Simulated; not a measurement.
System: a (101) slab cut from Ca2Bi (I4/mmm), ended by Bi above and Ca below, 18 atoms in the cell.

```yaml
crystal:
  lattice:
    - [4.86305, 0.00000, 0.00000]
    - [-2.43153, 8.85564, 0.00000]
    - [0.00000, 0.00000, 28.14110]
  atoms:
    - { symbol: Ca, position: [0.72603, 0.45210, 0.27578] }
    - { symbol: Ca, position: [0.02625, 0.05230, 0.27926] }
    - { symbol: Ca, position: [0.37580, 0.75137, 0.33035] }
    - { symbol: Bi, position: [0.19782, 0.39569, 0.35241] }
    - { symbol: Ca, position: [0.57422, 0.14838, 0.37223] }
    - { symbol: Bi, position: [0.94885, 0.89747, 0.39551] }
    - { symbol: Ca, position: [0.77253, 0.54498, 0.43319] }
    - { symbol: Ca, position: [0.11091, 0.22177, 0.45812] }
    - { symbol: Ca, position: [0.45198, 0.90388, 0.48970] }
    - { symbol: Bi, position: [0.27379, 0.54758, 0.51983] }
    - { symbol: Ca, position: [0.64682, 0.29362, 0.54040] }
    - { symbol: Bi, position: [0.02690, 0.05375, 0.56225] }
    - { symbol: Ca, position: [0.85635, 0.71280, 0.60166] }
    - { symbol: Ca, position: [0.18298, 0.36603, 0.63058] }
    - { symbol: Ca, position: [0.52000, 0.04024, 0.67843] }
    - { symbol: Bi, position: [0.34134, 0.68282, 0.67873] }
    - { symbol: Ca, position: [0.73493, 0.47000, 0.72700] }
    - { symbol: Bi, position: [0.10731, 0.21484, 0.73009] }
```

Computed with an electronic-structure code: DFT PBE, scalar-relativistic, plane waves, PAW, no spin polarisation, 8×4×1 k mesh, 420 eV cutoff.

What does the potential across the slab give for the work function?

The work function is 3.87 eV at the right face and 3.02 eV at the left. The vacuum level is 0.85 eV higher at the right than at the left, so the slab carries a dipole along its normal; the ramp in the vacuum, at or near the edge of the plot, is the dipole correction that keeps each side flat. The outermost atoms are 12.8 Å apart, which leaves 15.4 Å of vacuum in a cell 28.1 Å high.

Spin-orbit coupling is left out, which matters for Bi.

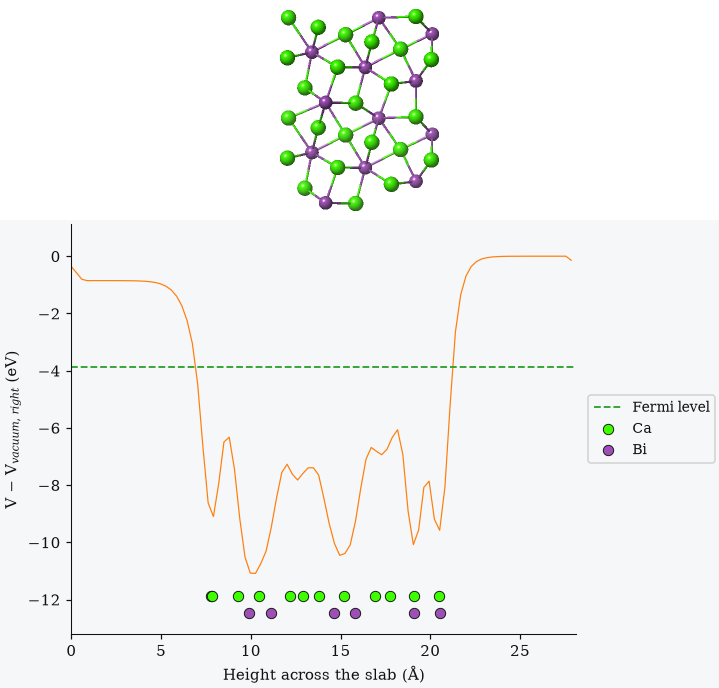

Plane-averaged electrostatic potential energy of an electron across the slab; circles at the bottom mark the heights of the atoms. The structure is drawn too.

Timing: the PBE single point behind this (18 atoms in its input) took 11 min (wall time) on 4 threads of Arm Neoverse V2, with a peak memory of 7.6 GiB. Command: `dft run input.yaml --threads 4 --pin off --max-ram 10240MiB --backend cpu --events-out ev --progress --plain --runs-dir out`. The host was shared, so the time is rough. The program was a development build.
